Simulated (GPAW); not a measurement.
# F K edge of NaF (Villiaumite, Fm-3m): cell size and cost

How large a supercell does the F K edge of NaF (Villiaumite, Fm-3m) need, and what does it cost? The absorber has 6 Na at 2.32 Å (octahedral, site symmetry m-3m).

The runs were made apart and are set side by side; the one with the holes farthest apart serves as the reference. All curves get a further Gaussian of 1.5 eV full width, so that line shapes and meshes matter less.

**1. Cost and result by level**

| run | hole distance (Å) | k mesh | core time | raw zero (eV) | zero less the added terms (eV) | r.m.s. from the reference after the best shift (%) |
| --- | --- | --- | --- | --- | --- | --- |
| GPAW PBE, 12 atoms | 5.7 | 4×5×5 | 15 min | 694.7 | 684.8 | 9 |
| GPAW PBE, 16 atoms | 6.6 | 4×4×4 | 4.8 min | 694.8 | 684.9 | - |

Times are from shared hosts. The zero: total-energy differences plus the lowest empty eigenvalue of the charged cell, less 10.0 eV, the free-atom term for the hole's spin; uncertain by a few eV.

| E (eV) | GPAW PBE, 12 atoms | GPAW PBE, 16 atoms |
| --- | --- | --- |
| -2.0 | 0.00 | 0.00 |
| -0.5 | 0.01 | 0.01 |
| 1.0 | 0.09 | 0.10 |
| 2.5 | 0.59 | 0.81 |
| 4.0 | 1.81 | 1.98 |
| 5.5 | 2.22 | 1.93 |
| 7.0 | 1.42 | 1.42 |
| 8.5 | 0.54 | 0.47 |
| 10.0 | 0.48 | 0.38 |
| 11.5 | 1.03 | 1.00 |
| 13.0 | 1.46 | 1.52 |
| 14.5 | 0.98 | 0.94 |
| 16.0 | 0.70 | 0.61 |
| 17.5 | 0.76 | 0.80 |
| 19.0 | 1.03 | 1.13 |
| 20.5 | 1.47 | 1.38 |
| 22.0 | 1.48 | 1.35 |
| 23.5 | 1.00 | 0.93 |
| 25.0 | 0.71 | 0.66 |
| 26.5 | 0.71 | 0.69 |
| 28.0 | 0.66 | 0.67 |
| 29.5 | 0.50 | 0.52 |
| 31.0 | 0.48 | 0.47 |

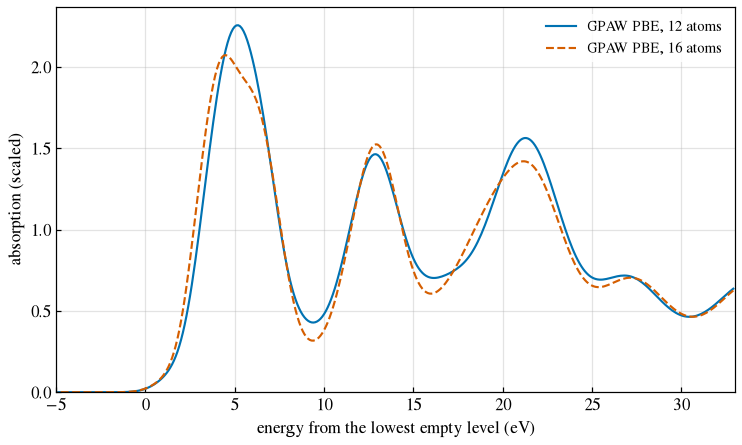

The spectra after the common broadening.

**2. Reading**

The smallest cell differs from the reference by 9 % r.m.s. after a shift of 0.2 eV, so it already gives the shape. Its highest intensity below 16 eV lies at 5.2 eV against 4.5 eV. Whether the reference itself is converged wasn't tested.

 Lifetime broadening is put in by hand, and intensities beyond about 20 eV depend on it. Meshes are coarse enough for small ripples in NaF (Villiaumite, Fm-3m) and NaF (Villiaumite, Fm-3m). Some cells keep the holes under 6.5 Å apart, so shapes are probably not fully converged. The structures are entries of the Crystallography Open Database, used as given.

Measured cost of this study's runs, whether or not they are used above (GPAW, PBE, NaF, cutoff 500 eV), on shared hosts:

| run | atoms | k-mesh | spectrum's k-mesh | empty bands | core hole | hardware | wall time |
| --- | --- | --- | --- | --- | --- | --- | --- |
| SCF | 2 | 9×9×9 | – | – | – | 4 MPI ranks of Arm Neoverse V2 | 3.5 s |
| SCF | 16 | 4×4×4 | – | – | – | 4 MPI ranks of Arm Neoverse V2 | 21 s |
| core-level spectrum | 16 | 4×4×4 | 4×4×4 | 122 | FCH | 4 MPI ranks of Arm Neoverse V2 | 73 s |
| SCF | 2 | 9×9×9 | – | – | – | 4 MPI ranks of Arm Neoverse N1 | 6.7 s |
| SCF | 12 | 4×4×4 | – | – | – | 4 MPI ranks of Arm Neoverse N1 | 51 s |
| core-level spectrum | 12 | 4×4×4 | 4×5×5 | 92 | FCH | 4 MPI ranks of Arm Neoverse N1 | 3.9 min |

[Hosts, paths, dates, database ids (printed as entryN), source tags and the programs' standing remarks are cut or masked in the printed files.]
